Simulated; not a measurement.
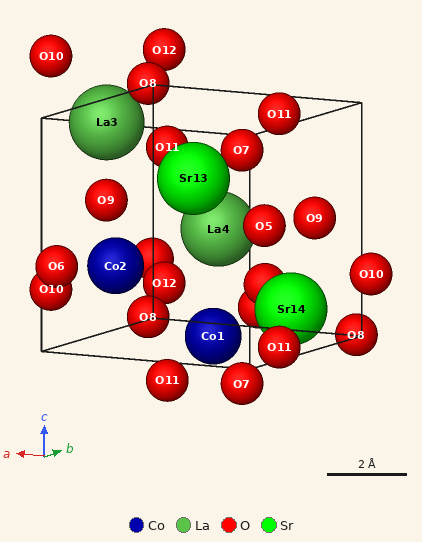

Fig. 1: The structure as given in the input (spheres-only view of the cell of the calculation, seen at an oblique angle; bonded neighbours outside the cell are drawn too; atoms are numbered from 1 in the order of the input). An atom can appear more than once, as a periodic image.

## Molecular dynamics, with input and output: SrLaCoO4 (part 1 of 6)

The run: molecular dynamics of SrLaCoO4 (disordered cell, 14 atoms in the cell). Method and program: DFT PBE, scalar-relativistic, plane waves, PAW, spin-polarised.

The structure derives from a Materials Project entry. It belongs to a series of runs on one base structure; here: melt, thermostat set to 3794 K. Figures and captions count atoms from 1; the log counts them from 0 in places.

Input file:
```yaml
crystal:
  lattice:
    - [6.0554316797, 0.0, 0.0]
    - [0.0, 6.0554316797, 0.0]
    - [0.0, 0.0, 6.0554316797]
  atoms:
    - { symbol: Co, position: [0.3952103048, 0.4089391361, 0.0535005623], spin: 0.89 }
    - { symbol: Co, position: [0.9154313504, 0.5053304474, 0.3018922674], spin: 0.89 }
    - { symbol: La, position: [0.8396420386, 0.284007663, 0.9533992464] }
    - { symbol: La, position: [0.290473098, 0.2605264304, 0.5431766345] }
    - { symbol: O, position: [0.4394507511, 0.9489619079, 0.4468578201] }
    - { symbol: O, position: [0.2173143171, 0.5409713416, 0.2703316768] }
    - { symbol: O, position: [0.3478133536, 0.5788698784, 0.8298739488] }
    - { symbol: O, position: [0.8425988881, 0.6607281217, 1.0662025998] }
    - { symbol: O, position: [0.9174330244, 0.4265854421, 0.59399283] }
    - { symbol: O, position: [0.0361036193, 0.1516463315, 0.2415753455] }
    - { symbol: O, position: [0.4806699429, 0.1577588602, 0.8933936152] }
    - { symbol: O, position: [0.6094997343, 0.3696501122, 0.2709709376] }
    - { symbol: Sr, position: [0.6771084568, 0.7572451053, 0.6583187146] }
    - { symbol: Sr, position: [0.2751746016, 0.8806173172, 0.1122905907] }
basis:
  ecutwfc: 420
kpoints:
  mp_grid: { grid: [1, 1, 1] }
hamiltonian:
  xc: pbe
scf:
  occupations: { method: gaussian, width: 0.1 }
  lower_state_search: "off"
  convergence: { dr2_threshold: 1.0e-06 }
output:
  forces: true
  stress: true
  eigenvalues: true
  populations: true
magnetization:
  spin_polarized: true
md:
  timestep: 2.0
  n_steps: 240
  ensemble: nvt_langevin
  friction: 0.04
  temperature: 3794
  initial_velocities: maxwell_boltzmann
  seed: 744160
```

Hardware: 8 threads of Arm Neoverse V1, 24 GiB of memory available, shared host.

Run as:
```bash
dft run input.yaml --threads 8 --pin off --max-ram 14336MiB --backend cpu --events-out ev --progress --plain --runs-dir out
```

Log:
```
Warning: md: disabling space-group detection — thermal motion breaks the input geometry's symmetry, so no spatial operation reduces the k-mesh or symmetrises the density; time reversal is kept, so that k and −k are solved as one point where they differ and the mesh holds both, and exact exchange and, on two spinor components, a DFT+U term hold to it where the run has them: on two components no moment then forms, and a state that bears one, which a typed moment (crystal.atoms[].spin; refused beside efield: under a hybrid functional) reaches, can lie lower, under hf by electronvolts; crystal.symmetry.detect: false (a key that needs symmetry detection or time reversal refuses this as the deck is read) with time_reversal: false beside it drops time reversal too
Warning: scf.convergence.dr2_threshold = 1e-6 eV is looser than this run's default, which is 1e-7 eV or tighter. The error in the forces grows as the threshold's square root, so leave the key out unless less accurate forces are enough
Warning: output.stress: scf.convergence.dr2_threshold = 1e-6 eV is looser than the 1.4e-9 eV advised for a printed stress (1e-10 eV for each atom of the cell: 14). What an SCF threshold leaves in a stress goes as its square root, and in the free energy as the threshold itself, and one threshold admits the most on a small cell: of the crystals measured, under no hybrid functional and no lock of the moments, on runs that ended without the residual-converged pass, on stresses that held no estimate of that error, the worst erred by over 100 MPa in a component at 1e-7 eV an atom and by under 5 at 1e-10. Set scf.convergence.dr2_threshold to 1.4e-9 eV or tighter. The threshold is an SCF's pass mark: one that does not reach it within its budget of iterations ends unconverged, or closes short of it on a stop that the run arms, and scf.convergence.dr2_threshold's page says what that costs each kind of run
La: projections on atomic orbitals take those of the free atom [Kr 4d10] 4f0 5s2 5p6 5d1 6s2, of charge +0.00 (hamiltonian.pseudopotentials.projection_atoms); the dataset's partial waves leave at most 1.9e-5 of an orbital's norm unspanned inside its sphere
Engine: dft, aarch64-unknown-linux-gnu
Pseudopotentials: kind: paw
Pseudopotential: Co, paw, valence charge 17, recommended cutoff 420 eV (normal), Co.paw
Pseudopotential: La, paw, valence charge 11, recommended cutoff 420 eV (normal), La.paw
Pseudopotential: O, paw, valence charge 6, recommended cutoff 420 eV (normal), O.paw
Pseudopotential: Sr, paw, valence charge 10, recommended cutoff 420 eV (normal), Sr.paw
Functional definition: PBE
  parameter kappa = 0.804
  parameter beta = 0.06672455060314922
  exchange = pbe_x(kappa = kappa, mu = beta*pi^2/3)
  correlation = pbe_c(beta = beta)
Crystal: 14 atoms, lattice volume = 222.042 Å³
Basis set: ecut = 420 eV, 4385 PW (Γ), exchange–correlation on 90×90×90 points (8 copies of the dense FFT grid, shifted against one another)
Bands: 77, of which v1, the nominal top of the filled ones, is band 62 counted from 1 (61 counted from 0)
Symmetry: 1 space group operations
k-points: 1
Non-local potential: Co, projectors of the file, l = 0: 3, l = 1: 2, l = 2: 3, l = 3: 1
Non-local potential: La, projectors of the file, l = 0: 3, l = 1: 2, l = 2: 2, l = 3: 3
Non-local potential: O, projectors of the file, l = 0: 2, l = 1: 2, l = 2: 1
Non-local potential: Sr, projectors of the file, l = 0: 3, l = 1: 2, l = 2: 2
PAW form: soft (Blöchl's): semilocal exchange-correlation on the pseudo side does not see the compensation charge
PAW one-centre angular grid: Co, 590 points (default); XC on 64 Gauss nodes
PAW one-centre angular grid: La, 590 points (default); XC on 64 Gauss nodes
PAW one-centre angular grid: O, 110 points (default); XC on 64 Gauss nodes
PAW one-centre angular grid: Sr, 110 points (default); XC on 64 Gauss nodes
Initial density: superposition of atomic densities (chi_scale 0.1, normalization cell, long waves kept (reshape's long-wave potential 0.08 eV rms))
Starting moments: Σ|m| = 1.78 μB on 2 of 14 sites
Initial wavefunctions: pseudopotential atomic-orbital guess
Functional: x = pbe(κ = 0.804, μ = 0.2195149727645171), c = pbe(β = 0.06672455060314922)
SCF iter   1: F=—  HF=-34395.367244 eV  |F-HF|=—  |Δ(HF+E_count)|=         —  Δρ=1.14e-1 (↑7.75e-2 ↓1.14e-1)  dr2=7.71e1  dr2_m=1.17e0  M=0.660 μB ∫|m|=0.949 μB  β_m=0.30  ethr=3.10e-3  ⟨swp⟩=6.0  Hψ=629  notcnv=0
preconditioner: auto → Kerker (q_TF=auto, 2.476 Å⁻¹)  [metal: Δε(μ)=0.063 eV  Ē_g=10.126 eV  σ=0.100 eV  W_gap=0.34  n_scr=56 (ndim 8)  ℏωp=24.9 eV  f_vac=0.002  D(μ)=11.18/eV (n_scr^D=92)]
spin=Collinear: Kerker preconditioning applied to the charge; magnetization (m = ρ↑ − ρ↓) channel mixes plain (no charge-response kernel on spin).
SCF iter   2: F=—  HF=-34393.294428 eV  |F-HF|=—  |Δ(HF+E_count)|=    2.07e0  Δρ=1.26e-1 (↑7.84e-2 ↓1.26e-1)  dr2=7.64e1  dr2_m=1.58e0  M=2.658 μB ∫|m|=2.785 μB  β_m=1.00  ethr=3.10e-3  ⟨swp⟩=4.0  Hψ=394  notcnv=0  defer=10
preconditioner: auto → Resta (q_TF=auto, 2.476 Å⁻¹)  ε∞=6.3  [insulator: Δε(μ)=0.174 eV  Ē_g=10.845 eV  σ=0.100 eV  W_gap=0.59  n_scr=56 (ndim 8)  ℏωp=24.9 eV  f_vac=0.002  D(μ)=15.83/eV (n_scr^D=170)  ε∞_Penn≈6.3]
spin=Collinear: Resta preconditioning applied to the charge; magnetization (m = ρ↑ − ρ↓) channel mixes plain (no charge-response kernel on spin).
SCF iter   3: F=—  HF=-34391.389327 eV  |F-HF|=—  |Δ(HF+E_count)|=    1.91e0  Δρ=1.44e-1 (↑7.10e-2 ↓1.44e-1)  dr2=9.43e1  dr2_m=4.25e0  M=1.711 μB ∫|m|=1.904 μB  β_m=0.30  ethr=3.10e-3  ⟨swp⟩=3.0  Hψ=331  notcnv=0  defer=17
SCF iter   4: F=—  HF=-34389.725112 eV  |F-HF|=—  |Δ(HF+E_count)|=    1.66e0  Δρ=1.11e-1 (↑5.77e-2 ↓1.11e-1)  dr2=6.11e1  dr2_m=1.81e0  M=2.004 μB ∫|m|=2.259 μB  β_m=0.30  ethr=3.10e-3  ⟨swp⟩=3.0  Hψ=323  notcnv=0  defer=18
SCF iter   5: F=—  HF=-34387.772867 eV  |F-HF|=—  |Δ(HF+E_count)|=    1.95e0  Δρ=2.87e-2 (↑2.08e-2 ↓2.87e-2)  dr2=4.52e0  dr2_m=2.82e-1  M=2.623 μB ∫|m|=2.716 μB  β_m=0.30  ethr=3.10e-3  ⟨swp⟩=3.0  Hψ=229  notcnv=0  defer=19
SCF iter   6: F=—  HF=-34387.436361 eV  |F-HF|=—  |Δ(HF+E_count)|=   3.37e-1  Δρ=2.55e-2 (↑2.55e-2 ↓2.52e-2)  dr2=7.68e-1  dr2_m=1.13e0  M=3.934 μB ∫|m|=3.991 μB  β_m=1.00  ethr=3.10e-3  ⟨swp⟩=4.0  Hψ=280  notcnv=0  defer=18
SCF iter   7: F=—  HF=-34387.452992 eV  |F-HF|=—  |Δ(HF+E_count)|=   1.66e-2  Δρ=7.34e-3 (↑7.30e-3 ↓7.34e-3)  dr2=2.02e-1  dr2_m=4.08e-2  M=4.000 μB ∫|m|=4.121 μB  β_m=1.00  ethr=6.19e-4  ⟨swp⟩=2.0  Hψ=292  notcnv=0  defer=18
SCF iter   8: F=—  HF=-34387.609185 eV  |F-HF|=—  |Δ(HF+E_count)|=   1.56e-1  Δρ=5.22e-3 (↑3.57e-3 ↓5.22e-3)  dr2=8.75e-2  dr2_m=1.35e-2  M=4.000 μB ∫|m|=4.154 μB  β_m=0.30  ethr=1.63e-4  ⟨swp⟩=2.5  Hψ=207  notcnv=0  defer=18
Mixer restart at iter 8: flushing history
spin-set hold released at iteration 8 (site moments contracting): the magnetisation degrees of freedom join the quasi-Newton model from the next iteration; the mixer history was flushed
SCF iter   9: F=—  HF=-34387.723540 eV  |F-HF|=—  |Δ(HF+E_count)|=   1.14e-1  Δρ=3.94e-3 (↑3.69e-3 ↓3.94e-3)  dr2=8.41e-2  dr2_m=7.02e-3  M=4.000 μB ∫|m|=4.169 μB  β_m=0.57  ethr=7.05e-5  ⟨swp⟩=2.0  Hψ=166  notcnv=0  defer=18
SCF iter  10: F=—  HF=-34387.921799 eV  |F-HF|=—  |Δ(HF+E_count)|=   1.98e-1  Δρ=3.60e-2 (↑5.29e-3 ↓3.60e-2)  dr2=3.48e0  dr2_m=4.99e-1  M=4.000 μB ∫|m|=4.193 μB  β_m=0.26  ethr=6.78e-5  ⟨swp⟩=2.0  Hψ=291  notcnv=0  defer=19  recentre
SCF iter  11: F=—  HF=-34387.848147 eV  |F-HF|=—  |Δ(HF+E_count)|=   7.37e-2  Δρ=9.21e-3 (↑2.50e-3 ↓9.21e-3)  dr2=2.45e-1  dr2_m=2.76e-2  M=4.000 μB ∫|m|=4.208 μB  β_m=0.29  ethr=6.78e-5  ⟨swp⟩=2.0  Hψ=289  notcnv=0  defer=19
SCF iter  12: F=—  HF=-34387.870018 eV  |F-HF|=—  |Δ(HF+E_count)|=   2.19e-2  Δρ=2.81e-3 (↑2.51e-3 ↓2.81e-3)  dr2=1.55e-2  dr2_m=8.97e-3  M=4.000 μB ∫|m|=4.231 μB  β_m=0.43  ethr=6.78e-5  ⟨swp⟩=2.0  Hψ=289  notcnv=0  defer=19
SCF iter  13: F=—  HF=-34387.874174 eV  |F-HF|=—  |Δ(HF+E_count)|=   4.16e-3  Δρ=1.93e-3 (↑1.07e-3 ↓1.93e-3)  dr2=7.58e-3  dr2_m=3.21e-3  M=4.000 μB ∫|m|=4.236 μB  β_m=0.55  ethr=1.25e-5  ⟨swp⟩=2.5  Hψ=211  notcnv=0  defer=19
SCF iter  14: F=—  HF=-34387.877327 eV  |F-HF|=—  |Δ(HF+E_count)|=   3.15e-3  Δρ=6.88e-4 (↑2.64e-4 ↓6.88e-4)  dr2=1.55e-3  dr2_m=2.13e-4  M=4.000 μB ∫|m|=4.238 μB  β_m=0.60  ethr=6.12e-6  ⟨swp⟩=2.0  Hψ=189  notcnv=0  defer=19
SCF iter  15: F=—  HF=-34387.877537 eV  |F-HF|=—  |Δ(HF+E_count)|=   2.09e-4  Δρ=3.74e-4 (↑2.00e-4 ↓3.74e-4)  dr2=7.00e-4  dr2_m=7.75e-5  M=4.000 μB ∫|m|=4.238 μB  β_m=0.69  ethr=1.25e-6  ⟨swp⟩=2.0  Hψ=192  notcnv=0  defer=19
SCF iter  16: F=—  HF=-34387.877931 eV  |F-HF|=—  |Δ(HF+E_count)|=   3.95e-4  Δρ=2.34e-4 (↑1.47e-4 ↓2.34e-4)  dr2=3.27e-4  dr2_m=1.53e-5  M=4.000 μB ∫|m|=4.238 μB  β_m=0.64  ethr=5.65e-7  ⟨swp⟩=2.0  Hψ=203  notcnv=0  defer=19
SCF iter  17: F=—  HF=-34387.877979 eV  |F-HF|=—  |Δ(HF+E_count)|=   4.81e-5  Δρ=1.94e-4 (↑5.93e-5 ↓1.94e-4)  dr2=1.34e-4  dr2_m=1.61e-5  M=4.000 μB ∫|m|=4.238 μB  β_m=0.66  ethr=2.64e-7  ⟨swp⟩=2.0  Hψ=208  notcnv=0  defer=19
SCF iter  18: F=—  HF=-34387.878032 eV  |F-HF|=—  |Δ(HF+E_count)|=   5.22e-5  Δρ=3.75e-4 (↑1.03e-4 ↓3.75e-4)  dr2=4.29e-4  dr2_m=4.57e-5  M=4.000 μB ∫|m|=4.238 μB  β_m=0.45  ethr=1.08e-7  ⟨swp⟩=2.0  Hψ=207  notcnv=0  defer=19  recentre
SCF iter  19: F=—  HF=-34387.878005 eV  |F-HF|=—  |Δ(HF+E_count)|=   2.70e-5  Δρ=1.47e-4 (↑3.49e-5 ↓1.47e-4)  dr2=6.87e-5  dr2_m=7.57e-6  M=4.000 μB ∫|m|=4.238 μB  β_m=0.38  ethr=1.08e-7  ⟨swp⟩=2.0  Hψ=193  notcnv=0  defer=19
SCF iter  20: F=—  HF=-34387.878013 eV  |F-HF|=—  |Δ(HF+E_count)|=   8.71e-6  Δρ=4.56e-5 (↑1.65e-5 ↓4.56e-5)  dr2=7.89e-6  dr2_m=8.31e-7  M=4.000 μB ∫|m|=4.238 μB  β_m=0.53  ethr=5.54e-8  ⟨swp⟩=2.0  Hψ=146  notcnv=0  defer=19
SCF iter  21: F=—  HF=-34387.878016 eV  |F-HF|=—  |Δ(HF+E_count)|=   3.09e-6  Δρ=3.06e-5 (↑1.08e-5 ↓3.06e-5)  dr2=3.03e-6  dr2_m=3.39e-7  M=4.000 μB ∫|m|=4.237 μB  β_m=0.57  ethr=6.36e-9  ⟨swp⟩=2.0  Hψ=170  notcnv=0  defer=19
SCF iter  22: F=-34387.878016 eV  HF=-34387.878017 eV  |F-HF|=5.64e-7  |Δ(HF+E_count)|=   4.40e-7  Δρ=1.40e-5 (↑8.37e-6 ↓1.40e-5)  dr2=8.56e-7  dr2_m=4.19e-8  M=4.000 μB ∫|m|=4.237 μB  ethr=8.06e-10  ⟨swp⟩=15.5  Hψ=964  notcnv=0
SCF 1 converged in 22 iterations: F = -34387.878016 eV  dr2 = 8.56e-7
  greatest PAW one-centre occupation: 1.001 electrons in one spin orbital (limit 2), on the Co atom at site 0 (counted from 0), in its partial waves of l = 1
md step     0: t =     0.00 fs  T =  3523.0 K  F+E_penalty+E_count = -34387.87801631 eV  E_kin = 6.375362 eV  P_inst = 10.3698 GPa  (22 SCF iters)
Initial density: handed on by an earlier stage of this run
Starting moments: Σ|m| = 1.78 μB on 2 of 14 sites; this step starts from the density that it was given
Initial wavefunctions: those handed on with the density
iter 1 solved again at ethr=2.44e-4 eV; its pass at ethr=3.10e-3 eV (dr2=3.03e-1 eV) is discarded
SCF iter   1: F=—  HF=-34387.822016 eV  |F-HF|=—  |Δ(HF+E_count)|=         —  Δρ=1.12e-2 (↑5.61e-3 ↓1.12e-2)  dr2=3.06e-1  dr2_m=6.34e-2  M=4.000 μB ∫|m|=4.238 μB  β_m=0.30  ethr=2.44e-4  ⟨swp⟩=2.0  Hψ=617  notcnv=0
preconditioner: auto → Resta (q_TF=auto, 2.476 Å⁻¹)  ε∞=6.1  [insulator: Δε(μ)=0.318 eV  Ē_g=11.066 eV  σ=0.100 eV  W_gap=0.98  n_scr=56 (ndim 8)  ℏωp=24.9 eV  f_vac=0.117  D(μ)=0.90/eV (n_scr^D=0)  ε∞_Penn≈6.1]
spin=Collinear: Resta preconditioning applied to the charge; magnetization (m = ρ↑ − ρ↓) channel mixes plain (no charge-response kernel on spin).
SCF iter   2: F=—  HF=-34387.884201 eV  |F-HF|=—  |Δ(HF+E_count)|=   6.22e-2  Δρ=2.43e-2 (↑7.02e-3 ↓2.43e-2)  dr2=1.79e0  dr2_m=1.86e-1  M=4.000 μB ∫|m|=4.250 μB  β_m=0.14  ethr=2.44e-4  ⟨swp⟩=2.0  Hψ=214  notcnv=0  recentre
SCF iter   3: F=—  HF=-34387.818539 eV  |F-HF|=—  |Δ(HF+E_count)|=   6.57e-2  Δρ=7.13e-3 (↑4.32e-3 ↓7.13e-3)  dr2=1.08e-1  dr2_m=3.10e-2  M=4.000 μB ∫|m|=4.241 μB  β_m=0.06  ethr=2.44e-4  ⟨swp⟩=2.0  Hψ=208  notcnv=0
SCF iter   4: F=—  HF=-34387.818274 eV  |F-HF|=—  |Δ(HF+E_count)|=   2.65e-4  Δρ=3.92e-3 (↑3.66e-3 ↓3.92e-3)  dr2=2.39e-2  dr2_m=1.35e-2  M=4.000 μB ∫|m|=4.242 μB  β_m=0.14  ethr=8.75e-5  ⟨swp⟩=1.0  Hψ=166  notcnv=0
SCF iter   5: F=—  HF=-34387.824229 eV  |F-HF|=—  |Δ(HF+E_count)|=   5.95e-3  Δρ=2.07e-3 (↑1.47e-3 ↓2.07e-3)  dr2=8.37e-3  dr2_m=3.16e-3  M=4.000 μB ∫|m|=4.243 μB  β_m=0.17  ethr=1.93e-5  ⟨swp⟩=3.0  Hψ=272  notcnv=0
SCF iter   6: F=—  HF=-34387.826101 eV  |F-HF|=—  |Δ(HF+E_count)|=   1.87e-3  Δρ=1.11e-3 (↑4.38e-4 ↓1.11e-3)  dr2=2.22e-3  dr2_m=5.04e-4  M=4.000 μB ∫|m|=4.244 μB  β_m=0.49  ethr=6.75e-6  ⟨swp⟩=2.5  Hψ=236  notcnv=0
SCF iter   7: F=—  HF=-34387.826173 eV  |F-HF|=—  |Δ(HF+E_count)|=   7.26e-5  Δρ=7.31e-4 (↑3.69e-4 ↓7.31e-4)  dr2=1.71e-3  dr2_m=1.56e-4  M=4.000 μB ∫|m|=4.245 μB  β_m=0.50  ethr=1.79e-6  ⟨swp⟩=2.0  Hψ=188  notcnv=0
SCF iter   8: F=—  HF=-34387.826209 eV  |F-HF|=—  |Δ(HF+E_count)|=   3.60e-5  Δρ=4.09e-4 (↑1.98e-4 ↓4.09e-4)  dr2=3.90e-4  dr2_m=7.09e-5  M=4.000 μB ∫|m|=4.244 μB  β_m=0.52  ethr=1.38e-6  ⟨swp⟩=2.0  Hψ=201  notcnv=0
SCF iter   9: F=—  HF=-34387.826163 eV  |F-HF|=—  |Δ(HF+E_count)|=   4.57e-5  Δρ=3.66e-4 (↑1.08e-4 ↓3.66e-4)  dr2=3.39e-4  dr2_m=5.71e-5  M=4.000 μB ∫|m|=4.245 μB  β_m=0.63  ethr=3.14e-7  ⟨swp⟩=2.0  Hψ=219  notcnv=0
SCF iter  10: F=—  HF=-34387.826179 eV  |F-HF|=—  |Δ(HF+E_count)|=   1.56e-5  Δρ=2.50e-4 (↑5.72e-5 ↓2.50e-4)  dr2=1.73e-4  dr2_m=2.41e-5  M=4.000 μB ∫|m|=4.245 μB  β_m=0.58  ethr=2.74e-7  ⟨swp⟩=1.0  Hψ=145  notcnv=0
SCF iter  11: F=—  HF=-34387.826175 eV  |F-HF|=—  |Δ(HF+E_count)|=   3.94e-6  Δρ=1.00e-4 (↑2.24e-5 ↓1.00e-4)  dr2=2.60e-5  dr2_m=4.52e-6  M=4.000 μB ∫|m|=4.245 μB  β_m=0.65  ethr=1.40e-7  ⟨swp⟩=1.5  Hψ=146  notcnv=0
SCF iter  12: F=—  HF=-34387.826176 eV  |F-HF|=—  |Δ(HF+E_count)|=   7.01e-7  Δρ=2.74e-5 (↑1.21e-5 ↓2.74e-5)  dr2=2.37e-6  dr2_m=3.24e-7  M=4.000 μB ∫|m|=4.245 μB  β_m=0.64  ethr=2.10e-8  ⟨swp⟩=2.0  Hψ=197  notcnv=0
iter 13 did not close the SCF: its close was put off until two iterations running show no level that it waits for move by more than its bar (scf_convergence_deferred on its scf_iter line)
SCF iter  13: F=-34387.826175 eV  HF=-34387.826176 eV  |F-HF|=6.25e-7  |Δ(HF+E_count)|=   7.26e-8  Δρ=1.32e-5 (↑1.11e-5 ↓1.32e-5)  dr2=9.47e-7  dr2_m=7.06e-8  M=4.000 μB ∫|m|=4.245 μB  β_m=0.61  ethr=8.06e-10  ⟨swp⟩=11.0  Hψ=858  notcnv=0
iter 14 did not close the SCF: its close was put off until two iterations running show no level that it waits for move by more than its bar (scf_convergence_deferred on its scf_iter line)
SCF iter  14: F=-34387.826176 eV  HF=-34387.826176 eV  |F-HF|=2.89e-7  |Δ(HF+E_count)|=   2.12e-8  Δρ=1.30e-5 (↑5.02e-6 ↓1.30e-5)  dr2=4.11e-7  dr2_m=8.60e-8  M=4.000 μB ∫|m|=4.245 μB  β_m=0.62  ethr=7.63e-10  ⟨swp⟩=2.0  Hψ=490  notcnv=0
SCF iter  15: F=-34387.826176 eV  HF=-34387.826176 eV  |F-HF|=2.18e-7  |Δ(HF+E_count)|=   6.33e-8  Δρ=9.43e-6 (↑3.52e-6 ↓9.43e-6)  dr2=2.60e-7  dr2_m=2.87e-8  M=4.000 μB ∫|m|=4.245 μB  ethr=3.32e-10  ⟨swp⟩=2.0  Hψ=431  notcnv=0
SCF 2 converged in 15 iterations: F = -34387.826176 eV  dr2 = 2.60e-7
[... from here on the iterations of each SCF are left out, up to the last one ...]
md step     1: t =     2.00 fs  T =  3640.2 K  F+E_penalty+E_count = -34387.82617572 eV  E_kin = 6.587506 eV  P_inst = 9.9588 GPa  (15 SCF iters)
[... from here on the SCF iterations and repeated set-up lines of each step are left out, up to the last step ...]
SCF 3 converged in 13 iterations: F = -34387.595597 eV  dr2 = 6.53e-7
md step     2: t =     4.00 fs  T =  3563.6 K  F+E_penalty+E_count = -34387.59559721 eV  E_kin = 6.448770 eV  P_inst = 9.9564 GPa  (13 SCF iters)
SCF 4 converged in 17 iterations: F = -34387.235849 eV  dr2 = 1.76e-7
md step     3: t =     6.00 fs  T =  3337.7 K  F+E_penalty+E_count = -34387.23584921 eV  E_kin = 6.040109 eV  P_inst = 10.3708 GPa  (17 SCF iters)
SCF 5 converged in 14 iterations: F = -34386.804309 eV  dr2 = 9.32e-7
```

Cost: the PBE dynamics run behind this (14 atoms in its input) took 7.1 min (wall time) on 8 threads of Arm Neoverse V1. The machine was shared, so the time is rough. The program was a development build.
